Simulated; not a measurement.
# Charge state 0 of Sn_N in AlGaN2 (P3m1), part 2 of 3

Aim: the structure, spin and electronic states of Sn_N in AlGaN2 (P3m1) with charge 0. The model is a cell of 32 host atoms with 1 N taken out and 1 Sn put in.

Plane-wave PAW DFT, PBEsol; relaxation and single points of a defect supercell.

So far: The structure; Relaxing the atoms, PBEsol.

### Step 2. Relaxing the atoms, PBEsol (continued)

Level of this step: plane-wave PAW DFT, PBEsol; relaxation of all atoms of a defect supercell; PAW set soft_1.

Step by step:

| step | energy less that of the first step (eV) | largest force component (eV/Å) |
| --- | --- | --- |
| 1 | 0.0000 | 15.5480 |
| 2 | -7.0320 | 5.6272 |
| 3 | -9.4857 | 1.8732 |
| 4 | -10.1683 | 0.3742 |
| 5 | -10.2083 | 0.3638 |
| 6 | -10.2027 | 0.5009 |
| 7 | -10.2338 | 0.0424 |
| 8 | -10.2342 | 0.0111 |
| 9 | -10.2342 | 0.0039 |

Relaxation step 6 was tried and not accepted.

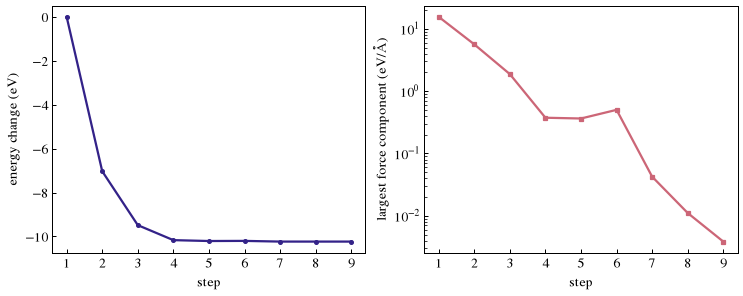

Energy and largest force along the relaxation.

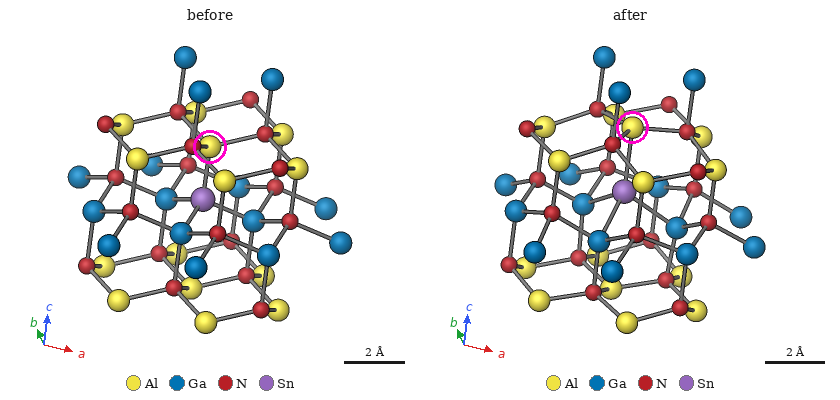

Before and after: the atoms that start within 5 Å of the centre. Al25, which moves most, is ringed if it is among them.

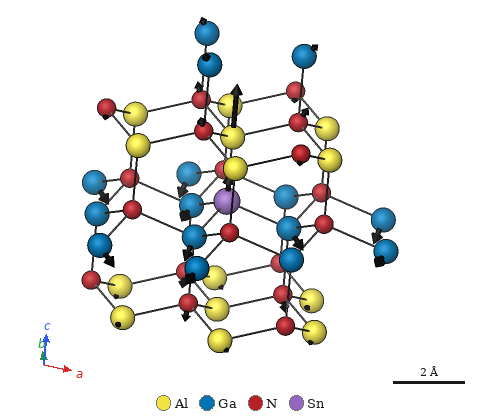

Displacements in the relaxation from the typed sites near the centre, exaggerated, the mean shift taken out; the longest in the cell stands for 0.77 Å.

The atoms that moved most (Å, from the sites as typed, ahead of the random displacement, the mean shift of all atoms taken out):

| atom | dx | dy | dz | length |
| --- | --- | --- | --- | --- |
| Al25 | -0.003 | 0.002 | 0.767 | 0.767 |
| Sn28 | 0.007 | -0.005 | 0.318 | 0.318 |
| Ga2 | 0.000 | -0.174 | -0.233 | 0.291 |
| Ga26 | 0.150 | 0.087 | -0.232 | 0.290 |
| Ga10 | -0.148 | 0.085 | -0.224 | 0.282 |
| N3 | 0.001 | -0.041 | -0.188 | 0.193 |
| N27 | 0.036 | 0.020 | -0.188 | 0.192 |
| N11 | -0.031 | 0.018 | -0.183 | 0.186 |

Final coordinates:

```xyz
32
Lattice="6.2932 0.0000 0.0000 -3.1466 5.4501 0.0000 0.0000 0.0000 10.1928" Properties=species:S:1:pos:R:3 pbc="T T T"
Al    0.0324   -0.0117    5.0984
Ga    1.5793    0.7371    2.3104
N     1.5804    0.8701    0.3946
N     0.0219   -0.0061    3.1715
Al   -0.0342    0.0266   10.1372
Ga    1.5818    0.8149    7.7403
N     1.5769    0.8268    5.8374
N    -0.0535    0.0378    8.3016
Al   -1.5690    2.7615    5.0920
Ga   -0.1411    3.7217    2.3186
N    -0.0246    3.6545    0.3999
N    -1.5667    2.7565    3.1700
Al   -1.5636    2.6797   10.1391
Ga   -0.0746    3.6834    7.7403
N    -0.0713    3.6815    5.8383
N    -1.5645    2.6577    8.3027
Al    3.1232   -0.0114    5.0921
Ga    4.7170    0.9169    2.5717
N     4.7266    0.9114    0.6067
N     3.1287   -0.0113    3.1701
Al    3.1967    0.0246   10.1391
Ga    4.7273    0.9111    7.5270
N     4.7236    0.9132    5.5944
N     3.2154    0.0365    8.3027
Al    1.5770    2.7299    5.8701
Ga    3.3032    3.7236    2.3107
N     3.1892    3.6566    0.3947
Sn    1.5872    2.7232    3.5233
Al    1.5828    2.7264   10.1574
Ga    3.2378    3.6832    7.7402
N     3.2250    3.6815    5.8373
N     1.5819    2.7270    8.1852
```

The largest force component ends at 0.0039 eV/Å, within the tolerance of 0.01 eV/Å. The energy fell by 10.23 eV, counted from the randomly displaced start.

Neighbours of Sn28 at the end:

| atom | distance (Å) |
| --- | --- |
| Ga2 | 2.327 |
| Ga26 | 2.327 |
| Ga10 | 2.331 |
| Al25 | 2.347 |
| N7 | 2.992 |
| N31 | 2.993 |
| N15 | 3.005 |
| N20 | 3.159 |
| N12 | 3.159 |
| N4 | 3.166 |

### Step 3. Single point on the relaxed structure

This run also reports how far each state near the gap is spread, and the spin density at the nuclei.

q0_M1.point/input.yaml reads:

```yaml
crystal:
  checkpoint: "../q0_M1.relax.run"
  host: checkpoint
basis:
  ecutwfc: 420
  xc_grid: 2
hamiltonian:
  xc: pbesol
  pseudopotentials: { kind: paw, paw: { folder: soft_1 }, xc_functional: pbe }
kpoints:
  mp_grid: { grid: [2, 2, 2], shift: [0.5, 0.5, 0.5] }
magnetization:
  spin_polarized: true
  initial_magnetization: 1
  spin_locking: { lock_magnetization: hard }
scf:
  occupations: { method: fixed }
  max_iter: 100
output:
  forces: true
  eigenvalues: true
  charged_corrections:
    epsilon: [5.11, 5.11, 5.28]
    static_epsilon: [9.1, 9.1, 10.27]
    defect_position: [0.5, 0.5, 0.313566]
  eigenstates: { localisation: true }
  populations: true
  efg: {}
checkpoint:
  read: "../q0_M1.relax.run"
  write: "../q0_M1.point.run"
  compress: false
  write_wavefunctions: false
  write_every: 100000
```

On the command line:

```
$ dft run input.yaml --threads 4 --pin off --max-ram 15073MiB --backend cpu --events-out ev --progress --plain --runs-dir out
```

Numbers of over 12 decimals in the logs are rounded to 6 here.

The program printed:

```text
[...]
crystal.checkpoint: the structure is that of <dir>, a `relax` run, at its step 9: its result, under pbesol at a charge of 0 e; 32 atoms read, 0 with a starting moment; crystal.structure_sha256 for this input is
Sn: output.efg is read without spin–orbit coupling, which moves field gradients at and beside such atoms by some per cent and up to a factor of two; PAW files take it under magnetization.noncollinear and magnetization.spin_orbit
[...]
Crystal: 32 atoms, lattice volume = 349.598 Å³
Basis set: ecut = 420 eV, 6779 PW (Γ), exchange–correlation on 90×90×144 points (8 copies of the dense FFT grid, shifted against one another)
Bands: 141, of which v1, the nominal top of the filled ones, is band 109 counted from 1 (108 counted from 0)
Symmetry: 1 space group operations
[...]
k-points: 4 of 8 (time reversal used)
[...]
Starting moments: Σ|m| = 1 μB on 32 of 32 sites; this step starts from the density that it was given
[...]
SCF iter   1: F=—  HF=-45791.847527 eV  |F-HF|=—  |Δ(HF+E_count)|=         —  Δρ=1.71e-6 (↑1.71e-6 ↓1.65e-6)  dr2=3.63e-8  dr2_m=1.97e-10  M=1.000 μB ∫|m|=1.052 μB  β_m=0.30  ethr=5.28e-11  ⟨swp⟩=3.5  Hψ=2780  notcnv=0
[...]
SCF iter   2: F=-45791.847527 eV  HF=-45791.847527 eV  |F-HF|=5.20e-9  |Δ(HF+E_count)|=  9.68e-10  Δρ=1.27e-6 (↑1.27e-6 ↓1.23e-6)  dr2=2.07e-8  dr2_m=1.14e-10  M=1.000 μB ∫|m|=1.052 μB  ethr=1.67e-11  ⟨swp⟩=2.2  Hψ=2030  notcnv=0
SCF 1 converged in 2 iterations: F = -45791.847527 eV  dr2 = 2.07e-8
[...]
SCF converged after 2 iterations
Magnetization: 1.0000 μB (109.0000 up, 108.0000 down)
Absolute magnetization: 1.0559 μB (∫|ρ↑−ρ↓|, with the PAW one-centre terms)
[...]
Per-site moments (μB) at R_I (Å): [(-0.000605409, 0.786409), (0.020383, 0.792196), (0.00818562, 0.774061), [... 29 left out ...]
Free energy (F): -45791.847527 eV
[...]
Internal energy: -45791.847527 eV  (E = F + TS)
E sigma→0 (E₀):  -45791.847527 eV
Fermi energy:    11.620732 (↑ 11.847383, ↓ 11.311359) eV
[...]
--- Forces (eV/Å), atoms counted from 1 ---
  atom   1  Al    -0.00202254    -0.00018885     0.00103780
  atom   2  Ga     0.00051240    -0.00112187     0.00203033
  [... 1 atom left out ...]
  atom   4  N     -0.00052071     0.00125742    -0.00168854
  [... 2 atoms left out ...]
  atom   7  N      0.00003392     0.00164684    -0.00191148
  [... 2 atoms left out ...]
  atom  10  Ga    -0.00199859     0.00028511     0.00205154
  [... 1 atom left out ...]
  atom  12  N     -0.00007594     0.00055121    -0.00011696
  [... 7 atoms left out ...]
  atom  20  N     -0.00041747     0.00067892     0.00013654
  [... 4 atoms left out ...]
  atom  25  Al     0.00060685    -0.00037421     0.00014125
  atom  26  Ga     0.00192582    -0.00001054     0.00130541
  [... 1 atom left out ...]
  atom  28  Sn    -0.00072230     0.00139197     0.00038481
  atom  29  Al    -0.00032789     0.00015363    -0.00194222
  [... 3 atoms left out ...]
  max |Σ_I F_I| component: 8.53e-5 eV/Å
--- PAW observables at the nuclei: V_zz in 10²¹ V/m², potentials from the cell's mean, atoms counted from 1 ---
  [... 2 lines on atoms farther from the defect left out ...]
  atom   2  Ga V_zz =    -2.336396   η = 0.8203   by run symmetry: allowed
            electrostatic potential = -4134.604032 V   contact ρ = 191149.552296 e/Å³   contact ρ_s (e/Å³): all electrons +1.119718, valence +1.115371
  [... 2 lines on atoms farther from the defect left out ...]
  atom   4  N  V_zz =    +2.093606   η = 0.1790   by run symmetry: allowed
[...]
atom   7  N  V_zz =    +2.198124   η = 0.7259   by run symmetry: allowed
[...]
atom  10  Ga V_zz =    -1.844138   η = 0.0320   by run symmetry: allowed
[...]
atom  12  N  V_zz =    +2.269721   η = 0.6223   by run symmetry: allowed
[...]
atom  20  N  V_zz =    +2.272265   η = 0.6221   by run symmetry: allowed
[...]
atom  25  Al V_zz =    +2.250046   η = 0.0795   by run symmetry: allowed
[...]
atom  26  Ga V_zz =    -2.331197   η = 0.8215   by run symmetry: allowed
[...]
atom  28  Sn V_zz =   -22.552747   η = 0.1479   by run symmetry: allowed
[...]
atom  29  Al V_zz =    +2.018152   η = 0.1043   by run symmetry: allowed
[...]
--- Band table (eV; the first three rows and the last of 8) ---
[...]
[... further k-points left out ...]
--- Löwdin populations: 32 sites ---
  site symbol       q [e]    m [muB]
     0     Al      1.9248    -0.0041
     1     Ga     12.5284     0.0653
  [... 1 atom left out ...]
     3      N      5.7659     0.1675
  [... 2 atoms left out ...]
     6      N      5.9335     0.0113
  [... 2 atoms left out ...]
     9     Ga     12.5193     0.0862
  [... 1 atom left out ...]
    11      N      5.7893     0.0867
  [... 7 atoms left out ...]
    19      N      5.7892     0.0867
  [... 4 atoms left out ...]
    24     Al      2.0901    -0.0053
    25     Ga     12.5284     0.0652
  [... 1 atom left out ...]
    27     Sn     13.9029     0.3799
    28     Al      1.9087    -0.0023
  [... 3 atoms left out ...]
  spilling = 0.003571 (of n_electrons = 217.000000)
```

It took 11 s on 4 threads of Intel Xeon Platinum 8375C at 2.90GHz (Ice Lake), shared host; peak memory 1.4 GiB.

From eigenstates.tsv, first k-point; energies on the run's zero. The participation number counts the atoms that a state is spread over, of 32; bands count from 0.

| spin | band | energy (eV) | occupation | participation | largest share on | share |
| --- | --- | --- | --- | --- | --- | --- |
| down | 102 | 8.139 | 1.00 | 19.9 | N24 | 0.09 |
| down | 103 | 8.287 | 1.00 | 16.1 | N4 | 0.14 |
| down | 104 | 8.369 | 1.00 | 15.8 | N15 | 0.15 |
| down | 105 | 8.469 | 1.00 | 17.0 | N31 | 0.13 |
| down | 106 | 10.371 | 1.00 | 7.4 | Sn28 | 0.28 |
| down | 107 | 10.937 | 1.00 | 9.0 | Sn28 | 0.27 |
| down | 108 | 11.394 | 0.00 | 6.7 | Sn28 | 0.28 |
| down | 109 | 13.274 | 0.00 | 13.8 | Ga2 | 0.12 |
| down | 110 | 14.220 | 0.00 | 26.0 | Al9 | 0.07 |
| down | 111 | 14.430 | 0.00 | 28.8 | N8 | 0.05 |
| down | 112 | 14.535 | 0.00 | 28.1 | N8 | 0.06 |
| up | 103 | 8.215 | 1.00 | 17.0 | N4 | 0.12 |
| up | 104 | 8.338 | 1.00 | 13.5 | N15 | 0.17 |
| up | 105 | 8.440 | 1.00 | 16.9 | N31 | 0.13 |
| up | 106 | 10.124 | 1.00 | 7.4 | Sn28 | 0.28 |
| up | 107 | 10.822 | 1.00 | 8.9 | Sn28 | 0.27 |
| up | 108 | 11.113 | 1.00 | 6.7 | Sn28 | 0.29 |
| up | 109 | 13.235 | 0.00 | 13.7 | Ga2 | 0.12 |
| up | 110 | 14.188 | 0.00 | 26.6 | Al9 | 0.07 |
| up | 111 | 14.391 | 0.00 | 29.8 | N8 | 0.05 |
| up | 112 | 14.501 | 0.00 | 28.3 | N8 | 0.06 |
| up | 113 | 14.800 | 0.00 | 25.5 | N19 | 0.06 |

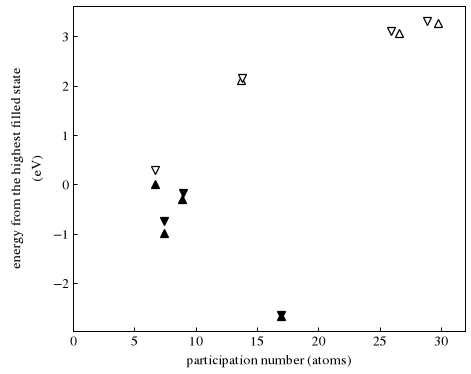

States next to the filling edge at the first k-point: energy against spread. Filled marks are occupied, open marks empty; triangles up and down are the spins.

Löwdin populations of the atoms near the centre, and their excess over far atoms of the same element, which can also hold differences between inequivalent host sites (the log counts sites from 0):

| atom | distance from the centre (Å) | electrons | excess |
| --- | --- | --- | --- |
| Sn28 | 0.33 | 13.903 | - |
| Ga10 | 2.17 | 12.519 | 0.290 |
| Ga2 | 2.18 | 12.528 | 0.299 |
| Ga26 | 2.18 | 12.528 | 0.299 |
| Al25 | 2.67 | 2.090 | 0.172 |
| N12 | 3.14 | 5.789 | -0.072 |
| N4 | 3.14 | 5.766 | -0.095 |
| N20 | 3.15 | 5.789 | -0.072 |

The largest moments in the atoms' spheres: N4 0.14, Sn28 0.10, N20 0.07, N12 0.07, Ga10 0.02, Ga2 0.02 μB.

Isotropic hyperfine couplings from the contact spin densities (Fermi contact term with core polarisation, no dipolar part), the largest:

| atom | isotope | distance from the centre (Å) | contact spin density (e/Å³) | A (MHz) |
| --- | --- | --- | --- | --- |
| Ga26 | 69Ga | 2.18 | 1.12 | 178.5 |
| Ga2 | 69Ga | 2.18 | 1.12 | 178.5 |
| Ga10 | 69Ga | 2.17 | 0.771 | 122.9 |
| Ga18 | 69Ga | 3.68 | -0.235 | -37.5 |
| N12 | 14N | 3.14 | 0.439 | 21.0 |
| N20 | 14N | 3.15 | 0.439 | 21.0 |
| Ga6 | 69Ga | 4.93 | 0.0743 | 11.8 |
| Ga30 | 69Ga | 4.93 | 0.0742 | 11.8 |
| Al25 | 27Al | 2.67 | -0.0532 | -9.2 |
| N4 | 14N | 3.14 | 0.174 | 8.3 |

### Step 4. Single point

q0_M1.s1/input.yaml, as its differences from q0_M1.point/input.yaml of step 3:

```diff
@@ -6,2 +6,3 @@
   xc_grid: 2
+  ecutrho_ratio: 6
 hamiltonian:
@@ -25,8 +26,4 @@
     defect_position: [0.5, 0.5, 0.313566]
-  eigenstates: { localisation: true }
-  populations: true
-  efg: {}
 checkpoint:
-  read: "../q0_M1.relax.run"
-  write: "../q0_M1.point.run"
+  write: "../q0_M1.s1.run"
   compress: false
```

The program printed:

```text
[...]
Crystal: 32 atoms, lattice volume = 349.598 Å³
Basis set: ecut = 420 eV, 6779 PW (Γ), exchange–correlation on 108×108×180 points (8 copies of the dense FFT grid, shifted against one another)
Bands: 141, of which v1, the nominal top of the filled ones, is band 109 counted from 1 (108 counted from 0)
Symmetry: 1 space group operations
[...]
k-points: 4 of 8 (time reversal used)
[...]
Starting moments: Σ|m| = 1 μB on 32 of 32 sites
[...]
SCF iter   1: F=—  HF=-45806.820598 eV  |F-HF|=—  |Δ(HF+E_count)|=         —  Δρ=5.56e-2 (↑5.49e-2 ↓5.56e-2)  dr2=4.78e1  dr2_m=6.73e-2  M=1.000 μB ∫|m|=1.016 μB  β_m=0.30  ethr=3.10e-3  ⟨swp⟩=5.0  Hψ=3633  notcnv=0  defer=219
[...]
--- Forces (eV/Å), atoms counted from 1 ---
  atom   1  Al    -0.00202123    -0.00019726     0.00104047
  atom   2  Ga     0.00054684    -0.00099145     0.00200511
  [... 1 atom left out ...]
  atom   4  N     -0.00053977     0.00125962    -0.00167826
  [... 2 atoms left out ...]
  atom   7  N      0.00001949     0.00165467    -0.00188569
  [... 2 atoms left out ...]
  atom  10  Ga    -0.00203533     0.00030547     0.00204028
  [... 1 atom left out ...]
  atom  12  N     -0.00007497     0.00054841    -0.00010591
  [... 7 atoms left out ...]
  atom  20  N     -0.00040891     0.00067474     0.00017868
  [... 4 atoms left out ...]
  atom  25  Al     0.00061396    -0.00037685     0.00015709
  atom  26  Ga     0.00192711    -0.00002859     0.00129323
  [... 1 atom left out ...]
  atom  28  Sn    -0.00071393     0.00137843     0.00034433
  atom  29  Al    -0.00031323     0.00013894    -0.00194469
  [... 3 atoms left out ...]
  max |Σ_I F_I| component: 3.58e-5 eV/Å
--- Band table (eV; the first three rows and the last of 8) ---
[...]
[... further k-points left out ...]
[key lines of the parts left out:]
SCF converged after 12 iterations
Magnetization: 1.0000 μB (109.0000 up, 108.0000 down)
Free energy (F): -45791.847482 eV
Fermi energy:    11.620747 (↑ 11.847403, ↓ 11.311368) eV
```

Run time: 16 s. Hardware: 4 threads; peak memory 1.5 GiB; 62 s of CPU time.

The largest moments in the atoms' spheres: N4 0.14, Sn28 0.10, N20 0.07, N12 0.07, Ga10 0.02, Ga2 0.02 μB.

### Step 5. Single point on the relaxed structure

q0_M1.s2/input.yaml, as its differences from q0_M1.s1/input.yaml of step 4:

```diff
@@ -6,3 +6,2 @@
   xc_grid: 2
-  ecutrho_ratio: 6
 hamiltonian:
@@ -19,2 +18,3 @@
   max_iter: 100
+  convergence: { dr2_threshold: 0.0001 }
 output:
@@ -27,3 +27,3 @@
 checkpoint:
-  write: "../q0_M1.s1.run"
+  write: "../q0_M1.s2.run"
   compress: false
```

The program printed:

```text
[...]
Warning: scf.convergence.dr2_threshold = 1e-4 eV is looser than this run's default, which is 1e-7 eV or tighter. The error in the forces grows as the threshold's square root, so leave the key out unless less accurate forces are enough
[...]
Crystal: 32 atoms, lattice volume = 349.598 Å³
Basis set: ecut = 420 eV, 6779 PW (Γ), exchange–correlation on 90×90×144 points (8 copies of the dense FFT grid, shifted against one another)
Bands: 141, of which v1, the nominal top of the filled ones, is band 109 counted from 1 (108 counted from 0)
Symmetry: 1 space group operations
[...]
k-points: 4 of 8 (time reversal used)
[...]
Starting moments: Σ|m| = 1 μB on 32 of 32 sites
[...]
--- Forces (eV/Å), atoms counted from 1 ---
  atom   1  Al    -0.00193387    -0.00024739     0.00152391
  atom   2  Ga     0.00065127    -0.00081818     0.00171154
  [... 1 atom left out ...]
  atom   4  N     -0.00057627     0.00128019    -0.00165147
  [... 2 atoms left out ...]
  atom   7  N      0.00001970     0.00168553    -0.00208198
  [... 2 atoms left out ...]
  atom  10  Ga    -0.00187630     0.00021969     0.00209371
  [... 1 atom left out ...]
  atom  12  N     -0.00011375     0.00050557    -0.00012668
  [... 7 atoms left out ...]
  atom  20  N     -0.00039163     0.00072896     0.00015621
  [... 4 atoms left out ...]
  atom  25  Al     0.00063136    -0.00038720     0.00065257
  atom  26  Ga     0.00182736    -0.00020066     0.00099408
  [... 1 atom left out ...]
  atom  28  Sn    -0.00079275     0.00142246    -0.00045860
  atom  29  Al    -0.00006501    -0.00000337    -0.00189045
  [... 3 atoms left out ...]
  max |Σ_I F_I| component: 3.90e-4 eV/Å
--- Band table (eV; the first three rows and the last of 8) ---
[...]
[... further k-points left out ...]
[key lines of the parts left out:]
SCF converged after 9 iterations
Magnetization: 1.0000 μB (109.0000 up, 108.0000 down)
Free energy (F): -45791.847524 eV
Fermi energy:    11.620322 (↑ 11.846989, ↓ 11.310913) eV
```

It took 17 s on 4 threads; peak memory 1.4 GiB; 61 s of CPU time.

The largest moments in the atoms' spheres: N4 0.14, Sn28 0.10, N20 0.07, N12 0.07, Ga10 0.02, Ga2 0.02 μB.

(Continued in part 3 of 3.)

[Logs are printed without paths, hosts, clocks, repeated set-up lines and the standing remarks that a program may print on its own settings, such as how far it seeks lower states.]

[Hosts, paths, dates, database ids (printed as entryN), source tags and the programs' standing remarks are cut or masked in the printed files.]

[A defect's name tells the site on which it was built; relaxed atoms can leave that site.]

[For some hosts the program warned that the k-mesh of the response run may be too coarse for force constants and the static dielectric constant; such warnings are not shown here.]
